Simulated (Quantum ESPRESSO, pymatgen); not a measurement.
# Which functional gets the lattice constants of Sn₂Pt right?

Sn₂Pt, cubic, space group Fm3̄m (No. 225); a = 6.439 Å, as measured (Journal of Alloys Compd. 215, 175 (1994)). The cell and the atoms were relaxed at zero pressure with five functionals in Quantum ESPRESSO.

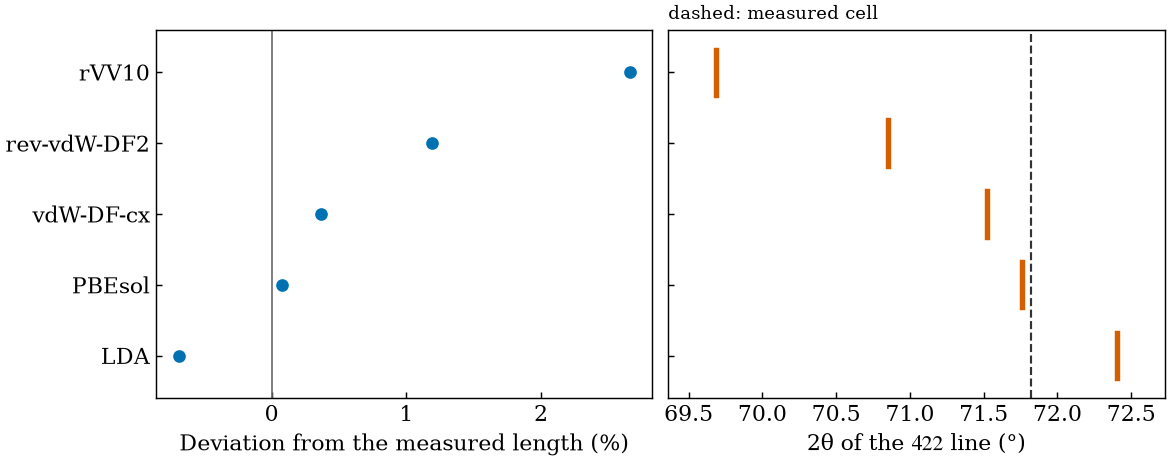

PBEsol comes closest to the measured volume (+0.2 %); LDA gives the smallest cell (−2.1 %) and rVV10 the largest (+8.2 %). In a powder pattern that matters: with Cu Kα radiation (1.5418 Å) the (422) line stands at 71.82° for the measured cell and between 69.69° and 72.40° for the computed ones, a smaller cell giving the larger angle. The computed cells leave out thermal expansion and zero-point motion, which usually make a real cell slightly larger; the temperature of the measurement isn't recorded.

| functional | a (Å) | volume (%) |
| --- | --- | --- |
| measured | 6.439 |  |
| LDA | 6.395 | −2.1 |
| PBEsol | 6.444 | +0.2 |
| vdW-DF-cx | 6.463 | +1.1 |
| rev-vdW-DF2 | 6.515 | +3.6 |
| rVV10 | 6.610 | +8.2 |

What the underlying runs cost (Sn2Pt), on shared hosts:

| program | run | level | atoms | k-mesh | cutoff | hardware | wall time |
| --- | --- | --- | --- | --- | --- | --- | --- |
| pymatgen | X-ray powder pattern | – | – | – | – | 4 threads of Arm Neoverse V2 | 1.4 s |
| Quantum ESPRESSO's pw.x | cell relaxation | PBEsol | 3 | 9×9×9 | 544.2 eV | 4 MPI ranks of Arm Neoverse V1 | 46 s |
| Quantum ESPRESSO's pw.x | cell relaxation | LDA | 3 | 9×9×9 | 544.2 eV | 4 MPI ranks of Arm Neoverse V1 | 51 s |
| Quantum ESPRESSO's pw.x | cell relaxation | vdW-DF-cx | 3 | 9×9×9 | 544.2 eV | 4 MPI ranks of Arm Neoverse V1 | 74 s |
| Quantum ESPRESSO's pw.x | cell relaxation | rVV10 | 3 | 9×9×9 | 544.2 eV | 4 MPI ranks of Arm Neoverse V1 | 76 s |
| Quantum ESPRESSO's pw.x | cell relaxation | rev-vdW-DF2 | 3 | 9×9×9 | 544.2 eV | 4 MPI ranks of Arm Neoverse V1 | 83 s |

[This study's Quantum ESPRESSO runs used version 7.5.]
